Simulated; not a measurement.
**From LDA to G0W0: SiO2 (I2_12_12_1)**

Aim: the quasiparticle gap of SiO2 (I2_12_12_1), starting from LDA.

Main program and level: unnamed code; LDA, then G0W0 on it, plane waves, PAW.

### 1. Set-up

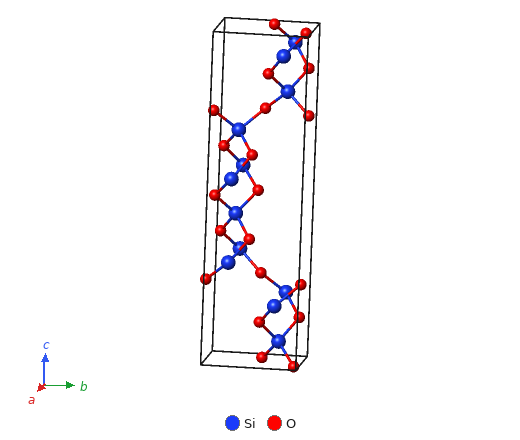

The starting structure, seen slightly off an axis (silicon blue, oxygen red). This picture shows the conventional cell, with its axes. Some periodic images of atoms are drawn too.

The start is a cell from the Crystallography Open Database.

The logs state that the PAW files were generated under PBE.

### 2. Relaxation

The structure is relaxed first.

This step: DFT, LDA, plane waves, PAW; PAW set soft_1.

Input file input.yaml:

```yaml
crystal:
  lattice:
    - [-2.0577, 2.21005, 7.7862]
    - [2.0577, -2.21005, 7.7862]
    - [2.0577, 2.21005, -7.7862]
  atoms:
    - { symbol: Si, position: [0.56134, 0.81134, 0.75] }
    - { symbol: Si, position: [0.93866, 0.68866, 0.25] }
    - { symbol: Si, position: [0.81175, 0.06175, 0.75] }
    - { symbol: Si, position: [0.68825, 0.43825, 0.25] }
    - { symbol: O, position: [0.69644, 0.36527, 0.80753] }
    - { symbol: O, position: [0.05774, 0.88891, 0.69247] }
    - { symbol: O, position: [0.80356, 0.61109, 0.66883] }
    - { symbol: O, position: [0.44226, 0.13473, 0.83117] }
    - { symbol: O, position: [0.25, 0.5724, 0.3224] }
    - { symbol: O, position: [0.75, 0.9276, 0.1776] }
    - { symbol: O, position: [0.55307, 0.75, 0.30307] }
    - { symbol: O, position: [0.94693, 0.25, 0.19693] }
kpoints:
  mp_grid: { grid: [6, 6, 6] }
hamiltonian:
  xc: lda
  pseudopotentials: { kind: paw, paw: { folder: soft_1 }, xc_functional: pbe }
scf:
  occupations: { method: fermi_dirac, width: 0.02 }
relax:
  f_tol: 0.02
  max_steps: 60
```

Launch:

```console
$ dft run input.yaml --threads 3 --pin off --max-ram 92160MiB --backend cuda --events-out ev --progress --plain --runs-dir out --devices 1 --max-vram 13GiB
```

Numbers of over 12 decimals in the logs are rounded to 6 here.

Output:

```text
basis.fft_grid_basis auto: the FFT boxes are laid along the combinations [[1, 0, 1], [0, 1, 1], [0, 0, 1]] of the cell's own vectors, 4.420, 4.115 and 8.351 Å long. The dense box has 30×30×60 points. Along the cell's own vectors, as sized, it would have 60×60×60, 4.00 times as many. Of the 4 symmetry operations that the crystal satisfies within crystal.symmetry.tolerance (time reversal apart; of a slab, those that ke [...]
GPUs: using 1 of 1 available (devices: 1).
Engine: dft, x86_64-unknown-linux-gnu
Pseudopotentials: kind: paw
Pseudopotential: Si, paw, valence charge 4, recommended cutoff 420 eV (normal), soft_1/Si.paw
Pseudopotential: O, paw, valence charge 6, recommended cutoff 420 eV (normal), soft_1/O.paw
Functional definition: SPW92
  exchange = slater_x
  correlation = pw_c
device memory: the entry about to start is reckoned to put 3.3 GiB on a device that reports 52.6 GiB free (of which the cap on the GPU budget leaves the run 13.0 GiB)
GPU FFT provider: cuFFT
GPU libraries: cuBLAS 13.8.2, cuFFT 12.4.0, cuSOLVER 12.3.4
Crystal: 12 atoms, lattice volume = 141.635 Å³
Basis set: ecut = 420 eV, 2739 PW (Γ), FFT grids on a1+a3, a2+a3, a3
Bands: 44, of which v1, the nominal top of the filled ones, is band 32 counted from 1 (31 counted from 0)
Symmetry: 4 space group operations
Space group: I212121 (ITA 24), of the structure as read, at distance tolerance 5.2e-5 Å
k-points: 46 of 216 (time reversal used)
Non-local potential: Si, projectors of the file, l = 0: 2, l = 1: 2, l = 2: 1
Non-local potential: O, projectors of the file, l = 0: 2, l = 1: 2, l = 2: 1
PAW form: soft (Blöchl's): semilocal exchange-correlation on the pseudo side does not see the compensation charge
PAW frozen core: Si, regenerated for the run's functional, and the local potential with it (the file was generated under x = pbe(κ = 0.804, μ = 0.219515), c = pbe(β = 0.066725))
PAW frozen core: O, regenerated for the run's functional, and the local potential with it (the file was generated under x = pbe(κ = 0.804, μ = 0.219515), c = pbe(β = 0.066725))
PAW one-centre angular grid: Si, 110 points (default); XC on 64 Gauss nodes
PAW one-centre angular grid: O, 110 points (default); XC on 64 Gauss nodes
Initial density: superposition of atomic densities (chi_scale 0.1, normalization cell, long waves kept (reshape's long-wave potential 0.04 eV rms))
Initial wavefunctions: pseudopotential atomic-orbital guess
GPU buffer pool allocated for 54000 grid points (all kernels)
GPU transforms: local potential and band sums: pruned to the plane-wave sphere, on 30×27×60
Functional: x = slater, c = lda
SCF iter   1: F=—  HF=-6894.471775 eV  |F-HF|=—  |Δ(HF+E_count)|=         —  Δρ=1.21e-1  dr2=1.86e1  ethr=3.10e-3  ⟨swp⟩=7.4  Hψ=10078  notcnv=0
preconditioner: auto → Resta (q_TF=auto, 2.390 Å⁻¹)  ε∞=3.1  [insulator: Δε(μ)=6.602 eV  Ē_g=17.402 eV  σ=0.020 eV  W_gap=1.00  n_scr=32 (ndim 8)  ℏωp=25.0 eV  f_vac=0.005  D(μ)=0.00/eV (n_scr^D=0)  ε∞_Penn≈3.1]
SCF iter   2: F=—  HF=-6889.332634 eV  |F-HF|=—  |Δ(HF+E_count)|=    5.14e0  Δρ=4.31e-2  dr2=1.23e0  ethr=3.10e-3  ⟨swp⟩=3.6  Hψ=4572  notcnv=0  defer=230
SCF iter   3: F=—  HF=-6889.057289 eV  |F-HF|=—  |Δ(HF+E_count)|=   2.75e-1  Δρ=2.05e-2  dr2=3.36e-1  ethr=1.92e-3  ⟨swp⟩=2.0  Hψ=2116  notcnv=0  defer=230
SCF iter   4: F=—  HF=-6888.981084 eV  |F-HF|=—  |Δ(HF+E_count)|=   7.62e-2  Δρ=1.99e-3  dr2=4.79e-3  ethr=5.25e-4  ⟨swp⟩=3.0  Hψ=3246  notcnv=0  defer=230
SCF iter   5: F=—  HF=-6888.982059 eV  |F-HF|=—  |Δ(HF+E_count)|=   9.75e-4  Δρ=1.40e-3  dr2=1.91e-3  ethr=7.48e-6  ⟨swp⟩=2.1  Hψ=3649  notcnv=0  defer=230
SCF iter   6: F=—  HF=-6888.981698 eV  |F-HF|=—  |Δ(HF+E_count)|=   3.61e-4  Δρ=4.02e-4  dr2=1.64e-4  ethr=2.99e-6  ⟨swp⟩=2.0  Hψ=3129  notcnv=0  defer=230
SCF iter   7: F=-6888.981677 eV  HF=-6888.981681 eV  |F-HF|=3.82e-6  |Δ(HF+E_count)|=   1.70e-5  Δρ=7.94e-5  dr2=6.87e-6  ethr=1.56e-8  ⟨swp⟩=4.0  Hψ=9233  notcnv=0
SCF 1 converged in 7 iterations: F = -6888.981677 eV  dr2 = 6.87e-6
  greatest PAW one-centre occupation: 0.858 electrons in one spin orbital (limit 2), on the O atom at site 7 (counted from 0), in its partial waves of l = 0
relax step   1: F+E_penalty+E_count = -6888.98167728 eV  Δ(F+E_penalty+E_count) = +0.000e0 eV  max|allowed force component| = 6.178e-1 eV/Å  Δτ_max = 0.0000 Å  (7 SCF iters, dr2 threshold 1.00e-5 eV, accepted)
[...]
relax step   2: F+E_penalty+E_count = -6889.01475651 eV  Δ(F+E_penalty+E_count) = -3.308e-2 eV  max|allowed force component| = 4.634e-1 eV/Å  Δτ_max = 0.0123 Å  (4 SCF iters, dr2 threshold 2.39e-5 eV, accepted)
[...]
relax step   3: F+E_penalty+E_count = -6889.04468707 eV  Δ(F+E_penalty+E_count) = -2.993e-2 eV  max|allowed force component| = 1.014e-1 eV/Å  Δτ_max = 0.0359 Å  (5 SCF iters, dr2 threshold 1.34e-5 eV, accepted)
[...]
relax step   4: F+E_penalty+E_count = -6889.04552692 eV  Δ(F+E_penalty+E_count) = -8.398e-4 eV  max|allowed force component| = 6.971e-2 eV/Å  Δτ_max = 0.0053 Å  (5 SCF iters, dr2 threshold 6.43e-7 eV, accepted)
[...]
relax step   5: F+E_penalty+E_count = -6889.04567837 eV  Δ(F+E_penalty+E_count) = -1.514e-4 eV  max|allowed force component| = 8.292e-4 eV/Å  Δτ_max = 0.0009 Å  (5 SCF iters, accepted)
SCF converged after 5 iterations
Free energy (F): -6889.045678 eV
Harris-Foulkes:  -6889.045678 eV  (|F-HF|=7.95e-9)
Internal energy: -6889.045678 eV  (E = F + TS)
E sigma→0 (E₀):  -6889.045678 eV
Fermi energy:    5.473874 eV
--- Per-component energies (eV) ---
  E_band       = -249.473622
  E_kinetic    = 1546.563842
  E_local      = -3756.013183  (includes V_loc(G=0)·N_el)
  E_nonlocal   = 527.853009
  E_hartree    = 1364.685529
  E_xc         = -792.099674
  E_vxc        = -923.043900  (∫ρ·V_xc dr)
  E_paw        = -3162.527981  (= ΣΔE_a)
  E_vpaw       = -374.214424  (= ΣTr[D̂ρ^β])
  E_aug_tail   = 0.006751  (compensation charges beyond the density's cutoff)
  E_ewald      = -2618.626666
  E_core_change = 1.112695  (= ΣΔE_core)
  E_smearing   = -0.000000  (= −TS)
  E_closure    = 0.000000  (closes the sum)
  Σ components = -6889.045678   (vs F -6889.045678, Δ=0.00e0)
--- Forces (eV/Å), atoms counted from 1 ---
  atom   1  Si     0.00000000     0.00000000     0.00060841
  atom   2  Si     0.00000000     0.00000000    -0.00060841
  atom   3  Si     0.00000000     0.00000000     0.00040673
  atom   4  Si     0.00000000     0.00000000    -0.00040673
  atom   5  O     -0.00017045     0.00010537     0.00030104
  atom   6  O      0.00017045    -0.00010537     0.00030104
  atom   7  O     -0.00017045    -0.00010537    -0.00030104
  atom   8  O      0.00017045     0.00010537    -0.00030104
  atom   9  O     -0.00082921     0.00000000     0.00000000
  atom  10  O      0.00082921    -0.00000000     0.00000000
  atom  11  O      0.00000000     0.00023154     0.00000000
  atom  12  O      0.00000000    -0.00023154     0.00000000
  max |Σ_I F_I| component: 1.09e-18 eV/Å
--- Relaxed structure (5 steps of the walk, 5 accepted, 0 SCFs on fresh bases) ---
  F+E_penalty+E_count = -6889.04567837 eV   max|allowed force component| = 8.292e-4 eV/Å
  atoms:
    - { symbol: Si, position: [0.560787, 0.810787, 0.750000] }
    - { symbol: Si, position: [0.939213, 0.689213, 0.250000] }
    - { symbol: Si, position: [0.812762, 0.062762, 0.750000] }
    - { symbol: Si, position: [0.687238, 0.437238, 0.250000] }
    - { symbol: O, position: [0.700234, 0.367966, 0.811334] }
    - { symbol: O, position: [0.056631, 0.888900, 0.688666] }
    - { symbol: O, position: [0.799766, 0.611100, 0.667731] }
    - { symbol: O, position: [0.443369, 0.132034, 0.832269] }
    - { symbol: O, position: [0.250000, 0.579204, 0.329204] }
    - { symbol: O, position: [0.75, 0.920796, 0.170796] }
    - { symbol: O, position: [0.562954, 0.75, 0.312954] }
    - { symbol: O, position: [0.937046, 0.250000, 0.187046] }
```

The job ended after 15 s (1 × NVIDIA H100 80GB HBM3 (shared by 6 runs) with 3 threads of AMD EPYC 7R13 (Zen 3), shared host; peak memory 0.96 GiB).

The steps of the relaxation:

```tsv
step	energy less that of the first step (eV)	largest force component (eV/Å)
1	0.0000	0.6178
2	-0.0331	0.4634
3	-0.0630	0.1014
4	-0.0639	0.0697
5	-0.0640	0.0008
```

The run keeps the 4 symmetry operations that it works with, so distortions that break them were not tested.

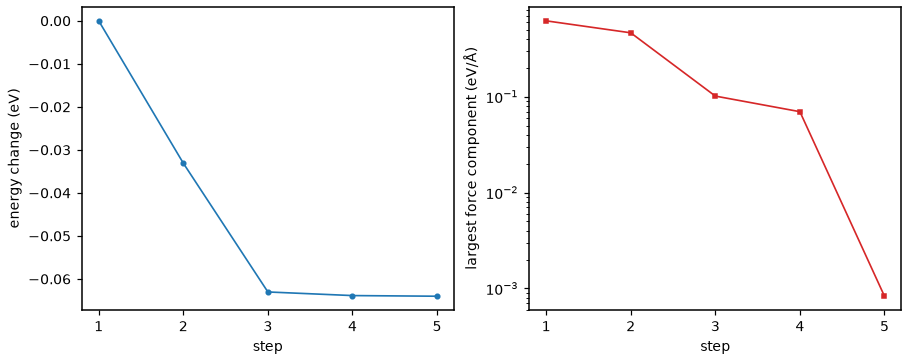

Energy and largest force along the relaxation.

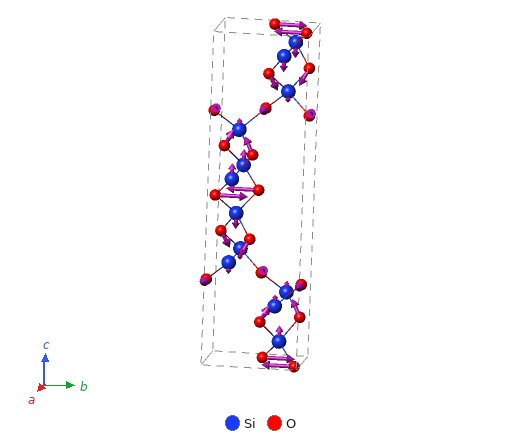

Displacements in the relaxation, exaggerated; the longest in the cell stands for 0.04 Å. Some periodic images of atoms are drawn too.

The atoms that moved most (Å):

```tsv
atom	dx	dy	dz	length
O12	0.000	-0.044	0.000	0.044
O11	0.000	0.044	0.000	0.044
O10	-0.028	0.000	0.000	0.028
O9	0.028	0.000	0.000	0.028
O8	-0.006	0.011	-0.021	0.024
O5	0.006	0.011	0.021	0.024
O7	0.006	-0.011	-0.021	0.024
O6	-0.006	-0.011	0.021	0.024
```

### 3. Bands along the symmetry lines

Levels along a band path and on the mesh show where this functional puts the band edges.

Input file input.yaml:

```yaml
crystal:
  lattice:
    - [-2.0577, 2.21005, 7.7862]
    - [2.0577, -2.21005, 7.7862]
    - [2.0577, 2.21005, -7.7862]
  atoms:
    - { symbol: Si, position: [0.5607868973, 0.8107868973, 0.75] }
    - { symbol: Si, position: [0.9392131027, 0.6892131027, 0.25] }
    - { symbol: Si, position: [0.8127622467, 0.0627622467, 0.75] }
    - { symbol: Si, position: [0.6872377533, 0.4372377533, 0.25] }
    - { symbol: O, position: [0.7002343136, 0.367965519, 0.8113341253] }
    - { symbol: O, position: [0.0566313938, 0.8889001883, 0.6886658747] }
    - { symbol: O, position: [0.7997656864, 0.6110998117, 0.6677312054] }
    - { symbol: O, position: [0.4433686062, 0.132034481, 0.8322687946] }
    - { symbol: O, position: [0.25, 0.5792044113, 0.3292044113] }
    - { symbol: O, position: [0.75, 0.9207955887, 0.1707955887] }
    - { symbol: O, position: [0.5629544324, 0.75, 0.3129544324] }
    - { symbol: O, position: [0.9370455676, 0.25, 0.1870455676] }
kpoints:
  mp_grid: { grid: [8, 8, 8] }
  band_path:
    path:
      - [[0.0, 0.0, 0.0], [0.5, 0.5, -0.5], [0.26746035, 0.73253965, -0.26746035]]
      - [[-0.26746035, 0.26746035, 0.26746035], [0.0, 0.0, 0.0], [0.27014156, -0.27014156, 0.27014156]]
      - [[0.72985844, 0.27014156, -0.27014156], [0.5, 0.5, -0.5]]
      - [[0.0, 0.0, 0.0], [0.0, 0.5, 0.0], [0.25, 0.25, 0.25], [0.5, 0.0, 0.0], [0.0, 0.0, 0.0], [0.0, 0.0, 0.5], [0.25, 0.25, 0.25]]
    npoints: 10
hamiltonian:
  xc: lda
  pseudopotentials: { kind: paw, paw: { folder: soft_1 }, xc_functional: pbe }
scf:
  occupations: { method: fermi_dirac, width: 0.02 }
  n_extra_bands: 8
output:
  eigenvalues: true
  forces: true
  stress: true
  write_density: true
  write_potential: true
  elf: true
  volumetric_format: npy
```

Output:

```text
[...]
GPUs: using 1 of 1 available (devices: 1).
[...]
GPU FFT provider: cuFFT
GPU libraries: cuBLAS 13.8.2, cuFFT 12.4.0, cuSOLVER 12.3.4
Crystal: 12 atoms, lattice volume = 141.635 Å³
Basis set: ecut = 420 eV, 2739 PW (Γ), FFT grids on a1−a2, a2, a2+a3
Bands: 40, of which v1, the nominal top of the filled ones, is band 32 counted from 1 (31 counted from 0)
Symmetry: 4 space group operations
[...]
k-points: 95 of 512 (time reversal used)
[...]
GPU buffer pool allocated for 81000 grid points (all kernels)
[...]
SCF iter   1: F=—  HF=-6894.857475 eV  |F-HF|=—  |Δ(HF+E_count)|=         —  Δρ=1.24e-1  dr2=1.94e1  ethr=3.10e-3  ⟨swp⟩=7.4  Hψ=18698  notcnv=0
[...]
SCF iter   9: F=-6889.045598 eV  HF=-6889.045598 eV  |F-HF|=5.80e-8  |Δ(HF+E_count)|=   5.57e-8  Δρ=9.38e-6  dr2=9.90e-8  ethr=1.56e-10  ⟨swp⟩=17.4  Hψ=34417  notcnv=0
SCF 1 converged in 9 iterations: F = -6889.045598 eV  dr2 = 9.90e-8
[...]
NSCF: frozen V_eff on 114 k-points
SCF converged after 9 iterations
Free energy (F): -6889.045598 eV
[...]
Internal energy: -6889.045598 eV  (E = F + TS)
E sigma→0 (E₀):  -6889.045598 eV
Fermi energy:    5.483786 eV
[...]
--- Forces (eV/Å), atoms counted from 1 ---
  atom   1  Si     0.00000000     0.00000000     0.00066830
  atom   2  Si     0.00000000     0.00000000    -0.00066830
  atom   3  Si     0.00000000     0.00000000     0.00018527
  atom   4  Si     0.00000000     0.00000000    -0.00018527
  atom   5  O     -0.00013629     0.00005124     0.00035645
  atom   6  O      0.00013629    -0.00005124     0.00035645
  atom   7  O     -0.00013629    -0.00005124    -0.00035645
  atom   8  O      0.00013629     0.00005124    -0.00035645
  atom   9  O     -0.00077765    -0.00000000     0.00000000
  atom  10  O      0.00077765     0.00000000     0.00000000
  atom  11  O      0.00000000     0.00034438     0.00000000
  atom  12  O     -0.00000000    -0.00034438     0.00000000
  max |Σ_I F_I| component: 8.67e-19 eV/Å
--- Stress (GPa, compression-positive) ---
        0.169124       0.000000       0.000000
        0.000000       0.053136       0.000000
        0.000000       0.000000      -1.415413
  P = ⅓ Tr σ = -0.3977 GPa (-3.977 kbar)
--- Band table (eV; the first three rows and the last of 95) ---
  k-point 0: bands = [... 28 lower, 2.3663, 2.5430, 2.5801, 2.6885, 8.1358, 10.2741, 10.3624, 11.1313, ... 4 higher]
  k-point 1: bands = [... 28 lower, 2.3123, 2.5087, 2.5692, 2.6652, 8.6113, 10.4685, 10.6239, 11.2085, ... 4 higher]
  k-point 2: bands = [... 28 lower, 2.2585, 2.4312, 2.6223, 2.6641, 9.7244, 10.7300, 11.2998, 11.5635, ... 4 higher]
  k-point 94: bands = [... 28 lower, 2.3860, 2.5371, 2.5579, 2.7085, 8.9631, 9.6902, 10.1046, 10.5727, ... 4 higher]
```

Wall time 15 s (1 × NVIDIA H100 80GB HBM3 (shared by 6 runs) with 3 threads); peak memory 1.1 GiB; 20 s of CPU time.

Reading the cycles: dr2 is the Hartree energy of the density residual (eV), the measure of convergence; HF is the Harris–Foulkes estimate of the energy, which meets the free energy F at convergence.

Numbers from this step:

```
pressure             : -0.3977 GPa
filled bands         : 32
gap                  : 5.387 eV
valence top at       : k = (0.000, 0.000, 0.450)
conduction bottom at : Γ
least direct gap     : 5.447 eV
```

Over mesh and path the gap is 5.387 eV, from k = (0.000, 0.000, 0.450) to k = Γ. The least direct gap found is 5.447 eV, at k = Γ. On the 8×8×8 mesh alone the same run gives 5.390 eV, so that mesh misses an edge of LDA: 5.390 − 5.387 = +0.003 eV.

The electronic bands at the labelled points (eV, zero at the top of the highest nominally filled band):

```tsv
point	band 29	band 30	band 31	band 32	band 33	band 34	band 35	band 36
Γ	-0.38	-0.21	-0.17	-0.06	5.39	7.53	7.61	8.38
X	-0.36	-0.21	-0.19	-0.04	6.21	6.94	7.36	7.82
F2	-0.41	-0.36	-0.09	-0.06	7.98	8.17	8.31	8.99
jump to Σ0	-0.41	-0.36	-0.09	-0.06	7.98	8.17	8.31	8.99
Γ	-0.38	-0.21	-0.17	-0.06	5.39	7.53	7.61	8.38
Y0	-0.68	-0.41	-0.20	-0.06	7.20	7.70	8.49	8.56
jump to U0	-0.68	-0.41	-0.20	-0.06	7.20	7.70	8.49	8.56
X	-0.36	-0.21	-0.19	-0.04	6.21	6.94	7.36	7.82
jump to Γ	-0.38	-0.21	-0.17	-0.06	5.39	7.53	7.61	8.38
R	-0.40	-0.32	-0.16	-0.02	8.03	8.10	8.50	8.84
W	-0.24	-0.24	-0.03	-0.03	8.30	8.30	9.28	9.28
S	-0.63	-0.43	-0.19	-0.07	7.19	7.70	8.58	8.69
Γ	-0.38	-0.21	-0.17	-0.06	5.39	7.53	7.61	8.38
T	-0.32	-0.21	-0.05	-0.01	8.28	8.32	9.24	9.36
W	-0.24	-0.24	-0.03	-0.03	8.30	8.30	9.28	9.28
```

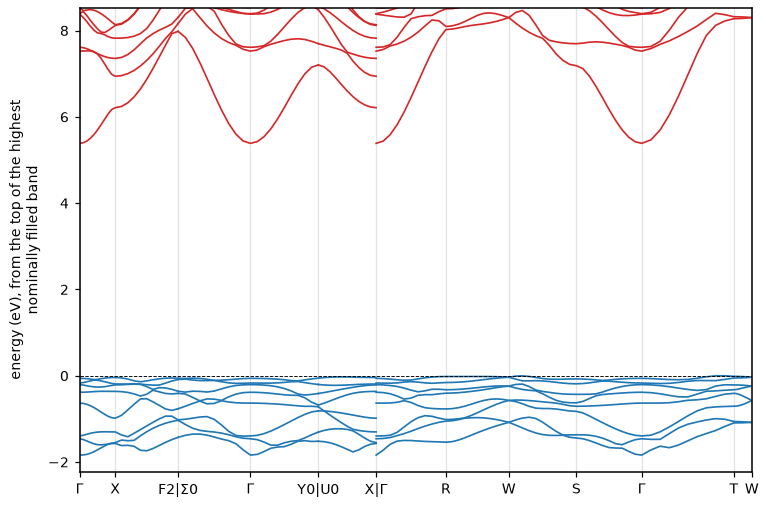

Electronic bands along the path; lines of filled and empty bands in two colours.

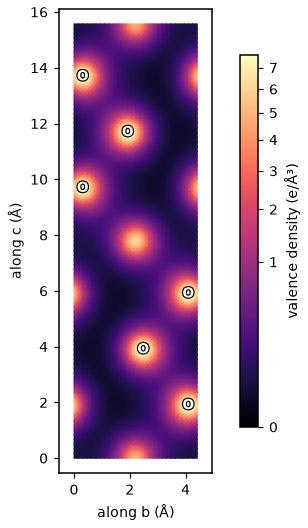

Valence density in the bc plane of the conventional cell at fractional x = 0.240, with atoms of O within 0.2 Å of it. It is the smooth field of the valence electrons, not physical close to the nuclei. The map starts off the cell's origin, so that atoms lie inside it. The colour scale is stretched toward low values.

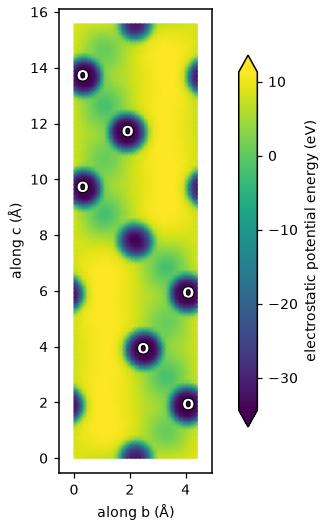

Electrostatic potential energy in the bc plane of the conventional cell at fractional x = 0.240, with atoms of O within 0.2 Å of it. With pseudopotentials it is smooth inside the atoms' cores, unlike the true potential. The map starts off the cell's origin, so that atoms lie inside it.

(Continued in part 2 of 2.)

[Paths, hosts, dates, memory and timing lines, banners, echoed tables and standing remarks are left out of the program output.]

[Logs are printed without paths, hosts, clocks, repeated set-up lines and the standing remarks that a program may print on its own settings, such as how far it seeks lower states.]

[Runs of the session that timed out or met a known fault of the program may be left out.]

[Cells called generated may have been cut or substituted from an entry of the Crystallography Open Database or the Materials Project.]

[Hosts, paths, dates, database ids (printed as entryN), source tags and the programs' standing remarks are cut or masked in the printed files.]

[Where an RPA ε∞ is given, it is that of the G0W0 mesh and is not shown converged in it. Names of k-points follow the symmetry that the program found, which can be lower than the space group named. Band edges on a path are those of the sampled points; other points can move an edge, and change direct to indirect where valleys lie close.]

[Hybrid gaps are those of their k-mesh and are not shown converged in it.]
